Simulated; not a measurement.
## Run report: AlHClF$_{3}$, geometry relaxation

System: AlHClF$_{3}$.
Method: RKS PBE0-D4/def2-SVP.

The input holds or restrains some coordinates. Figures and captions count atoms from 1; the log counts them from 0 in places.

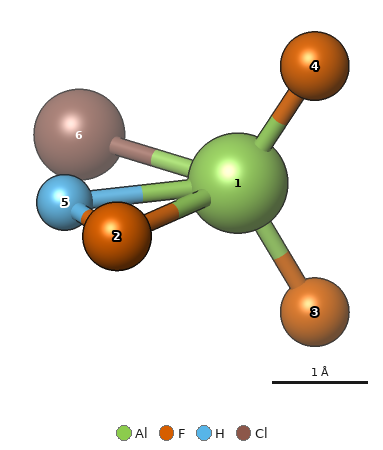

The structure as given in the input (ball-and-stick view, seen at a tilt; atoms are numbered from 1 in the order of the input). Sticks mark near contacts.

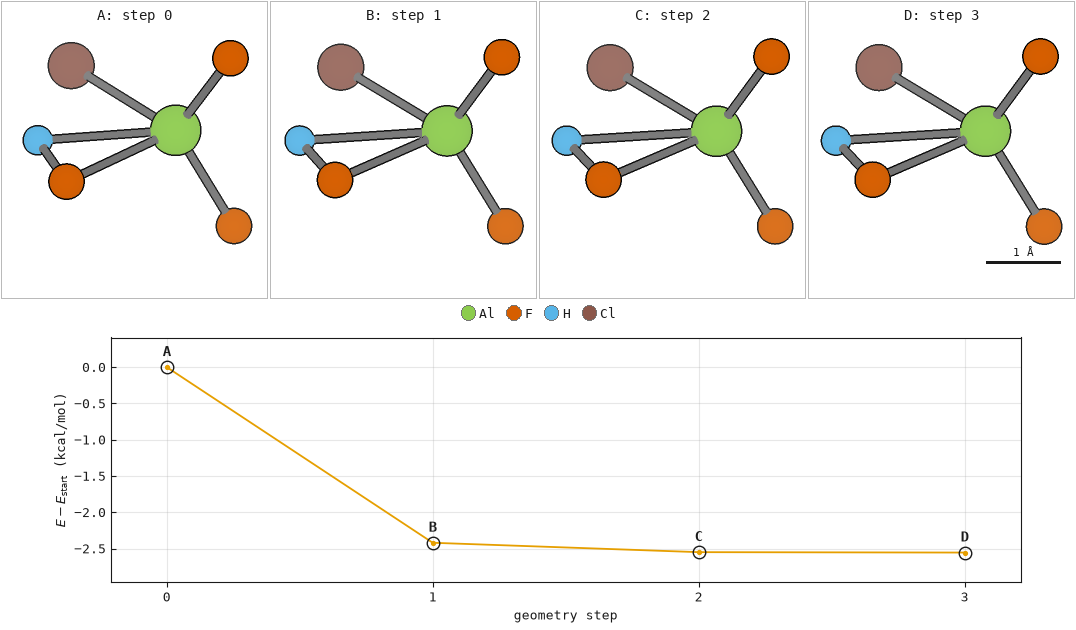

Frames of the restrained relaxation (ball-and-stick view, seen at a tilt) above the curves, on which the letters mark them (the first geometry is step 0 here and step 1 in the log).

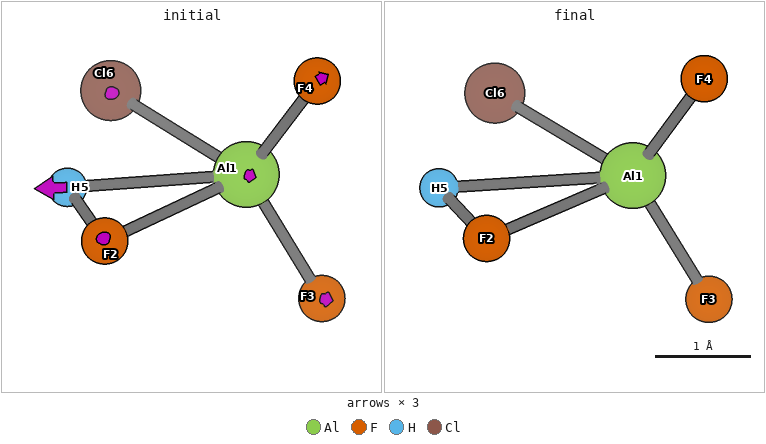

Before (left) and after (right) the restrained relaxation, at one scale (ball-and-stick view, seen at a tilt). The pink arrows give the displacements, magnified 3 times. H5 moves most after the best rigid fit: 0.12 Å. By element the largest moves are H 0.12 Å, F 0.05 Å, Cl 0.05 Å, Al 0.04 Å. Among the contacts that change: Al1–H5 1.893 → 2.048 Å, Al1–F3 1.637 → 1.651 Å. Among the angles that change: Al1–F2–H5 74.2° → 83.2°, Al1–H5–F2 73.7° → 66.3°, F2–Al1–Cl6 85.0° → 81.5°. After 3 geometry steps the energy has fallen by 2.55 kcal/mol. Largest force component: 0.81 eV/Å at the start, 0.0099 eV/Å at the end. (Atoms are counted from 1 in the order of the input.)

These pictures come from the run below.

## Input file
```yaml
crystal:
  periodic: [false, false, false]
  atoms:
    - {symbol: Al, position_ang: [-0.422900, 0.212300, -0.274200]}
    - {symbol: F, position_ang: [1.403500, -0.262900, -0.230600]}
    - {symbol: F, position_ang: [-1.083200, -0.727200, -1.440700]}
    - {symbol: F, position_ang: [-0.439800, 1.840100, -0.446100]}
    - {symbol: H, position_ang: [1.016800, -0.528400, 0.705900]}
    - {symbol: Cl, position_ang: [-0.474300, -0.533900, 1.685800]}
basis:
  gaussian: {orbitals: def2-SVP}
hamiltonian: {xc: pbe0, dispersion: d4}
relax: {f_tol: 0.04, max_steps: 150, escape_saddle: false, constraints: [{distance: [0, 5]}, {distance: [1, 4]}, {distance: [0, 1]}, {distance: [4, 5]}]}
```

Launch command:
```bash
dft run in.yaml --threads 4 --pin off --events-out ev --progress --plain --max-ram 9574MiB
```

## The program's output
```
Functional definition: PBE0
  name "PBE0"
  cite "Adamo & Barone, J. Chem. Phys. 110, 6158 (1999) doi:10.1063/1.478522"
  cite "Perdew, Burke & Ernzerhof, Phys. Rev. Lett. 77, 3865 (1996) doi:10.1103/PhysRevLett.77.3865"
  parent pbe
  parameter a = 0.25
  parameter kappa = 0.804
  parameter beta = 0.06672455060314922
  exchange = (1 - a)*pbe_x(kappa = kappa, mu = beta*pi^2/3) + a*exact_x
  correlation = pbe_c(beta = beta)
807 factors; integrals over basis functions are off by at most 3.4e-4 eV
mean field evaluation 1: about -27261.2701 eV, gradient 5.1e1 eV
mean field evaluation 2: about -27256.2122 eV, gradient 7.8e1 eV
mean field evaluation 4: about -27265.2851 eV, gradient 1.5e0 eV
mean field evaluation 8: about -27265.3045 eV, gradient 2.3e-2 eV
mean field -27265.30452771 eV, -1001.9814603061 hartree, gradient 1.1e-5 eV, S^2 0.000000; 0 other end points of the search recorded, 0 dependent functions left out
the calculation of the forces begins
reference -27265.30455638 eV, -1001.9814613599 hartree; 29, 29 occupied and 54, 54 virtual orbitals, 807 factors
relax step   1: F+E_penalty+E_count = -27265.40351653 eV  Δ(F+E_penalty+E_count) = +0.000e0 eV  max|allowed force component| = 8.110e-1 eV/Å  Δτ_max = 0.0000 Å  (25 SCF iters, accepted)
  distance Al 0 - Cl 5 held at 2.097869 Å   reaction = -1.2123e0 eV/Å
  distance F 1 - H 4 held at 1.047406 Å   reaction = +9.3804e-1 eV/Å
  distance Al 0 - F 1 held at 1.887711 Å   reaction = -6.5902e-2 eV/Å
  distance H 4 - Cl 5 held at 1.784268 Å   reaction = -2.1471e-1 eV/Å
these checks for a lower state are left out or cut short: starts, cluster_reference, orbital_swaps, neighbouring_geometries, increment
807 factors; integrals over basis functions are off by at most 3.6e-4 eV
mean field evaluation 16: about -27265.3474 eV, gradient 4.3e0 eV
mean field -27265.40955082 eV, -1001.9853198342 hartree, gradient 1.2e-5 eV, S^2 0.000000; 0 other end points of the search recorded, 0 dependent functions left out
the calculation of the forces begins
reference -27265.40957935 eV, -1001.9853208827 hartree; 29, 29 occupied and 54, 54 virtual orbitals, 807 factors
relax step   2: F+E_penalty+E_count = -27265.50844792 eV  Δ(F+E_penalty+E_count) = -1.049e-1 eV  max|allowed force component| = 2.696e-1 eV/Å  Δτ_max = 0.0981 Å  (28 SCF iters, accepted)
  distance Al 0 - Cl 5 held at 2.097869 Å   reaction = -1.2205e0 eV/Å
  distance F 1 - H 4 held at 1.047406 Å   reaction = +8.5908e-1 eV/Å
  distance Al 0 - F 1 held at 1.887711 Å   reaction = -1.0764e-1 eV/Å
  distance H 4 - Cl 5 held at 1.784268 Å   reaction = -3.5382e-1 eV/Å
these checks for a lower state are left out or cut short: starts, cluster_reference, orbital_swaps, neighbouring_geometries, increment
807 factors; integrals over basis functions are off by at most 3.7e-4 eV
mean field -27265.41523800 eV, -1001.9855288345 hartree, gradient 9.8e-6 eV, S^2 0.000000; 0 other end points of the search recorded, 0 dependent functions left out
the calculation of the forces begins
reference -27265.41526648 eV, -1001.9855298808 hartree; 29, 29 occupied and 54, 54 virtual orbitals, 807 factors
relax step   3: F+E_penalty+E_count = -27265.51406089 eV  Δ(F+E_penalty+E_count) = -5.613e-3 eV  max|allowed force component| = 7.707e-2 eV/Å  Δτ_max = 0.0248 Å  (28 SCF iters, accepted)
  distance Al 0 - Cl 5 held at 2.097869 Å   reaction = -1.2769e0 eV/Å
  distance F 1 - H 4 held at 1.047406 Å   reaction = +8.2689e-1 eV/Å
  distance Al 0 - F 1 held at 1.887711 Å   reaction = -1.7763e-1 eV/Å
  distance H 4 - Cl 5 held at 1.784268 Å   reaction = -3.7039e-1 eV/Å
these checks for a lower state are left out or cut short: starts, cluster_reference, orbital_swaps, neighbouring_geometries, increment
807 factors; integrals over basis functions are off by at most 3.7e-4 eV
mean field evaluation 32: about -27265.4155 eV, gradient 1.0e-4 eV
mean field -27265.41551689 eV, -1001.9855390833 hartree, gradient 1.4e-5 eV, S^2 0.000000; 0 other end points of the search recorded, 0 dependent functions left out
the calculation of the forces begins
reference -27265.41554537 eV, -1001.9855401298 hartree; 29, 29 occupied and 54, 54 virtual orbitals, 807 factors
relax step   4: F+E_penalty+E_count = -27265.51429899 eV  Δ(F+E_penalty+E_count) = -2.381e-4 eV  max|allowed force component| = 9.915e-3 eV/Å  Δτ_max = 0.0027 Å  (23 SCF iters, accepted)
  distance Al 0 - Cl 5 held at 2.097869 Å   reaction = -1.3134e0 eV/Å
  distance F 1 - H 4 held at 1.047406 Å   reaction = +8.3654e-1 eV/Å
  distance Al 0 - F 1 held at 1.887711 Å   reaction = -1.9287e-1 eV/Å
  distance H 4 - Cl 5 held at 1.784268 Å   reaction = -3.5770e-1 eV/Å
807 factors; integrals over basis functions are off by at most 3.7e-4 eV
mean field -27265.41551689 eV, -1001.9855390833 hartree, gradient 1.4e-5 eV, S^2 0.000000; 1 other end points of the search recorded, 0 dependent functions left out
the calculation of the forces begins
reference -27265.41554537 eV, -1001.9855401298 hartree; 29, 29 occupied and 54, 54 virtual orbitals, 807 factors
Total energy: -27265.51432746 eV, -1001.9891703049 hartree
Atom 0 at    -0.434765     0.229563    -0.311117 Å, force    -0.176601     0.526981    -1.245658 eV/Å
Atom 1 at     1.381007    -0.272362    -0.190727 Å, force    -0.037487    -0.293625     0.780971 eV/Å
Atom 2 at    -1.126602    -0.730179    -1.462961 Å, force     0.003309     0.000816     0.009915 eV/Å
Atom 3 at    -0.473637     1.874104    -0.454170 Å, force     0.001068    -0.008223     0.006334 eV/Å
Atom 4 at     1.104475    -0.576396     0.772680 Å, force     0.534049     0.232495    -0.944483 eV/Å
Atom 5 at    -0.450378    -0.524730     1.646395 Å, force    -0.324338    -0.458443     1.392921 eV/Å
Dipole moment:     0.330485    -0.219714     0.353115 e Å
```

## Trajectory as extended XYZ (Å, eV, eV/Å), 4 frames, from step=1 to step=4
```
6
Properties=species:S:1:pos:R:3:forces:R:3 step=1 energy=-27265.40352
Al   -0.4229    0.2123   -0.2742   -0.3525   0.6444  -1.4318
F     1.4035   -0.2629   -0.2306   -0.6632  -0.2482   1.0733
F    -1.0832   -0.7272   -1.4407   -0.2611  -0.3418  -0.2659
F    -0.4398    1.8401   -0.4461   -0.0495   0.4974   0.0601
H     1.0168   -0.5284    0.7059    1.3368  -0.1976  -0.3569
Cl   -0.4743   -0.5339    1.6858   -0.0106  -0.3542   0.9212
6
Properties=species:S:1:pos:R:3:forces:R:3 step=2 energy=-27265.50845
Al   -0.4352    0.2265   -0.3029   -0.1007   0.4736  -1.1551
F     1.3832   -0.2696   -0.1996   -0.1590  -0.2951   0.8649
F    -1.1150   -0.7247   -1.4573   -0.1311  -0.1760  -0.1600
F    -0.4666    1.8623   -0.4552   -0.0187   0.2696   0.0129
H     1.0885   -0.5676    0.7603    0.6703   0.1667  -0.8636
Cl   -0.4548   -0.5268    1.6549   -0.2608  -0.4387   1.3009
6
Properties=species:S:1:pos:R:3:forces:R:3 step=3 energy=-27265.51406
Al   -0.4344    0.2301   -0.3128   -0.1409   0.4879  -1.1686
F     1.3808   -0.2729   -0.1897   -0.0191  -0.2927   0.7696
F    -1.1272   -0.7279   -1.4618   -0.0280  -0.0499  -0.0522
F    -0.4754    1.8721   -0.4546    0.0042   0.0771  -0.0029
H     1.1065   -0.5773    0.7742    0.5150   0.2401  -0.9542
Cl   -0.4501   -0.5242    1.6447   -0.3311  -0.4623   1.4082
6
Properties=species:S:1:pos:R:3:forces:R:3 step=4 energy=-27265.51430
Al   -0.4348    0.2296   -0.3111   -0.1766   0.5270  -1.2457
F     1.3810   -0.2724   -0.1907   -0.0375  -0.2936   0.7810
F    -1.1266   -0.7302   -1.4630    0.0033   0.0008   0.0099
F    -0.4736    1.8741   -0.4542    0.0011  -0.0082   0.0063
H     1.1045   -0.5764    0.7727    0.5340   0.2325  -0.9445
Cl   -0.4504   -0.5247    1.6464   -0.3243  -0.4584   1.3929
```

## Results in brief

| quantity | value |
| --- | --- |
| outcome | converged under the restraints of the input |
| total energy | −27265.5143 eV |
| mean-field energy | −27265.4155 eV |
| dispersion energy | −0.0988 eV |
| SCF solution under orbital rotations | stable |
| largest force (length of the vector) at the end, held atoms and coordinates included | 1.502 eV/Å |
| dipole moment | 2.55 D |
| hardware | 4 threads of Arm Neoverse V2, 23 GiB of memory available, shared host |
| wall time | 4.6 s (CPU time 15 s) |
| peak memory | 0.16 GiB |
